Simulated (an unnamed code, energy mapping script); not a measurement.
# EuS in the rock-salt structure: exchange couplings from total energies, part 2 of 2

How strongly do the moments of EuS in the rock-salt structure couple under RPBE+U (6 eV)? The plan is to run several orders and fit a Heisenberg model.

RPBE with U = 6 eV on Eu f, ortho-atomic projectors; plane waves, U on orthogonalised atomic orbitals unless named otherwise, collinear spin, no spin–orbit coupling.

So far. Step 10 (Run 8 (uncompensated ++−; cell D, 6 atoms)): The run ends ferrimagnetic, 2.57 meV a magnetic atom above the parallel order of its cell. Step 11 (Order 9: parallel, cell E of 6 atoms): The run ends ferromagnetic. For each magnetic atom its energy differs from the parallel run of the first cell by -0.07 meV, an error that one common reference would have brought in.

### 12. Order 10: uncompensated ++−, cell E of 6 atoms

This order reverses 5.33 of the 12 neighbours at 4.24 Å, 1.33 of the 6 neighbours at 6.00 Å and 16 of the 24 neighbours at 7.35 Å, counted for an average magnetic atom.

input.yaml

```yaml
crystal:
  lattice:
    - [0.0, 2.998857262, 2.998857262]
    - [0.0, 2.998857262, -2.998857262]
    - [-8.996571786, -2.998857262, 0.0]
  atoms:
    - { symbol: Eu, position: [0.0, 0.0, 0.0], spin: 7.0 }
    - { symbol: Eu, position: [0.333333333, 0.333333333, 0.666666667], spin: 7.0 }
    - { symbol: Eu, position: [0.666666667, 0.666666667, 0.333333333], spin: -7.0 }
    - { symbol: S, position: [0.833333333, 0.833333333, 0.666666667] }
    - { symbol: S, position: [0.166666667, 0.166666667, 0.333333333] }
    - { symbol: S, position: [0.5, 0.5, 0.0] }
magnetization:
  spin_polarized: true
kpoints:
  mp_grid: { grid: [6, 6, 6] }
hamiltonian:
  xc: rpbe
  hubbard:
    sites:
      - { species: Eu, l: f, u_eff: 6.0 }
      - { site: 0, l: f, u_eff: 6.0, starting_ns: [{ spin: up, occupation_matrix: eu1_major }, { spin: down, occupation_matrix: eu1_minor }] }
      - { site: 1, l: f, u_eff: 6.0, starting_ns: [{ spin: up, occupation_matrix: eu1_major }, { spin: down, occupation_matrix: eu1_minor }] }
      - { site: 2, l: f, u_eff: 6.0, starting_ns: [{ spin: up, occupation_matrix: eu1_minor }, { spin: down, occupation_matrix: eu1_major }] }
    projectors: ortho-atomic
    occupation_matrices:
      eu1_major:
        matrix:
          - [0.993, 0.0, 0.0, 0.0, 0.0, 0.0, 0.0]
          - [0.0, 0.994, 0.0, 0.0, 0.0, 0.001, 0.0]
          - [0.0, 0.0, 0.994, 0.0, 0.0, 0.0, -0.001]
          - [0.0, 0.0, 0.0, 0.995, 0.0, 0.0, 0.0]
          - [0.0, 0.0, 0.0, 0.0, 0.996, 0.0, 0.0]
          - [0.0, 0.001, 0.0, 0.0, 0.0, 0.994, 0.0]
          - [0.0, 0.0, -0.001, 0.0, 0.0, 0.0, 0.994]
      eu1_minor:
        matrix:
          - [0.003, 0.0, 0.0, 0.0, 0.0, 0.0, 0.0]
          - [0.0, 0.002, 0.0, 0.0, 0.0, -0.001, 0.0]
          - [0.0, 0.0, 0.002, 0.0, 0.0, 0.0, 0.001]
          - [0.0, 0.0, 0.0, 0.001, 0.0, 0.0, 0.0]
          - [0.0, 0.0, 0.0, 0.0, 0.001, 0.0, 0.0]
          - [0.0, -0.001, 0.0, 0.0, 0.0, 0.002, 0.0]
          - [0.0, 0.0, 0.001, 0.0, 0.0, 0.0, 0.002]
scf:
  occupations: { method: fermi_dirac, width: 0.05 }
output:
  eigenvalues: true
```

Command:

```sh
$ dft run input.yaml --threads 4 --pin off --max-ram 8192MiB --backend cpu --events-out ev --progress --plain --runs-dir out
```

The job ended after 33 s (4 threads of Arm Neoverse V1, shared host; peak memory 1 GiB).

The run ends ferrimagnetic, 4.13 meV a magnetic atom above the parallel order of its cell.

### 13. From energies to couplings

Each energy difference is a sum of couplings weighted by the pairs that the order reverses. A few near shells are fitted to the differences by least squares. Energies are those extrapolated to zero occupation width, not the free energies F.

Energies from the parallel order of the same cell:

```tsv
order	atoms	energy (meV a magnetic atom)	moments (μB)	moments kept as typed	opposed neighbours at 4.24, 6.00, 7.35 Å
parallel in cell A	4	0.00	6.89	yes	0, 0, 0
compensated +− in cell A	4	6.45	6.88	yes	8, 0, 16
parallel in cell B	4	0.00	6.89	yes	0, 0, 0
compensated +− in cell B	4	3.79	6.89	yes	6, 6, 12
parallel in cell C	6	0.00	6.89	yes	0, 0, 0
uncompensated ++− in cell C	6	4.96	6.88	yes	6.67, 2.67, 8
parallel in cell D	6	0.00	6.89	yes	0, 0, 0
uncompensated ++− in cell D	6	2.57	6.89	yes	4, 4, 12
parallel in cell E	6	0.00	6.89	yes	0, 0, 0
uncompensated ++− in cell E	6	4.13	6.88	yes	5.33, 1.33, 16
```

The Heisenberg fit (each pair counts twice, positive J is ferromagnetic):

```tsv
pair	distance (Å)	neighbours	J (meV)
Eu–Eu	4.24	12	0.402
Eu–Eu	6.00	6	-0.0865
Eu–Eu	7.35	24	0.00141
```

Adding the shell at 8.48 Å gives 0.40, -0.087, 0.0012 and 0.0045 meV and a mean-field temperature of 33.8 K.

In mean field these couplings order at 33.6 K, at q = 0 (the pattern repeats with the chemical cell).

### 14. Ordering temperature by Monte Carlo

Mean field ignores fluctuations and overstates the ordering temperature, so the model is also sampled. The heat capacity peaks where order sets in.

Classical unit spins with these couplings on 8×8×8 copies of a cell that holds the lowest order (512 spins), heat-bath sweeps, cooled from random directions, 1009 sweeps to settle and 3027 measured at each temperature, averaged over 4 runs.

```tsv
T (K)	order along the lowest pattern	net moment	heat capacity (k_B a spin)
4.03	0.95	0.95	1.02
6.89	0.91	0.91	1.08
11.2	0.84	0.84	1.16
14.0	0.79	0.79	1.29
16.9	0.73	0.73	1.35
21.2	0.61	0.61	1.76
24.0	0.48	0.48	2.02
26.9	0.28	0.28	1.68
29.8	0.16	0.16	0.68
34.1	0.11	0.11	0.35
36.9	0.09	0.09	0.27
```

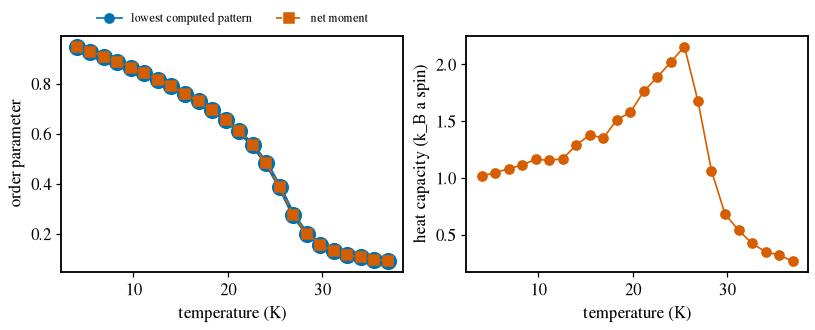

Order parameter and heat capacity against temperature.

The smoothed heat capacity peaks at 24.6 K.

### 15. Beside the first set of runs

The first set of orders, under PBE+U (6 eV), took 16 min of CPU time summed over its finished orders (seed run apart), these 16 min.

```tsv
quantity	this set	first set
J at 4.24 Å, meV	0.402	0.382
J at 6.00 Å, meV	-0.0865	-0.0909
J at 7.35 Å, meV	0.00141	3.5e-4
ordering temperature, mean field, K	33.6	31.3
heat-capacity peak, Monte Carlo, K	24.6	22.9
```

The coupling that led in the first set goes from 0.382 to 0.402 meV.

### 16. Summary of results

| Item | Value |
| --- | --- |
| lowest order tried | parallel |
| largest fitted value, Eu–Eu at 4.24 Å | 0.402 meV |
| ordering temperature, mean field | 33.6 K |
| heat-capacity peak, Monte Carlo | 24.6 K |

**Reading.** Of the orders tried, EuS in the rock-salt structure prefers parallel moments under RPBE+U (6 eV), and the heat capacity of the fitted model peaks near 25 K (Monte Carlo, classical spins). The coupling at 4.24 Å is 1.1 times that of the first set, at 0.97 times the CPU time. The largest fitted coupling is the Eu–Eu pair at 4.24 Å, ferromagnetic at 0.40 meV, across a ligand at about 90°. The orders also reverse pairs at 8.48 Å, which are not fitted, so the fitted values hold their part too. With 5 differences for 3 couplings the fit misses by 0.035 meV at most, a small part of the spread. Moments change by under 0.1 % against the parallel run of the same cell, so their size stays put. Monte Carlo puts the peak at 0.73 of the mean-field temperature, since mean field leaves out fluctuations. In tests on simple cubic and body-centred models such peaks lay 5 to 6 % under the bulk value. The parallel order holds 7 μB a magnetic atom, spin 3.5; the common factor (S+1)/S would raise the classical 24.6 K to 31.6 K, a correction that often overshoots. The classical value and the one scaled by (S+1)/S differ by a factor of 1.3, so closeness of either to the measured temperature is partly a matter of convention. The cell was built from a prototype and relaxed; a distortion that needs a larger cell, or another structure that the compound may prefer, is not captured.

1 further run of the session is left out of this account and of its counts and ranges: runs hit by known faults of a program or its files, repeats, responses too ill-conditioned to give a U, cells squeezed past sense, harmless faults, or fits whose shells could not be counted again from the structure.

Comparison with the measured values:

| quantity | measured | PBE (U 6 eV) | RPBE+U (6 eV), Monte Carlo | RPBE+U (6 eV), Monte Carlo × (S+1)/S |
| --- | --- | --- | --- | --- |
| lattice constant a (Å) | 5.9691 | 5.998 (+0.5 %) | - | - |
| ordering temperature (spin model) (K) | 16.6 | - | 24.6 (+48.2 %) | 31.6 (+90.5 %) |

Measured values from pmc:9457925 (2022) and arxiv:0809.2529 (2008).

Verdict: The lattice constant a is off by +0.5 %. The ordering temperature is off by +48.2 % at RPBE+U (6 eV), Monte Carlo: a clear miss. The grades are ours: good and fair within 0.7 and 1.5 % for the lattice constant a. Zero-point motion and thermal expansion are not in the computed lattice constants.

[Logs and program files are shortened in this print: banners, set-up blocks, solver, clock and traceback lines can be left out without a mark of their own.]

[Logs are printed without paths, hosts, clocks, repeated set-up lines and the standing remarks that a program may print on its own settings, such as how far it seeks lower states.]

[Hosts, paths, dates, database ids (printed as entryN), source tags and the programs' standing remarks are cut or masked in the printed files.]

[Where a cell is said to come from a database of computed structures, the database is the Materials Project.]
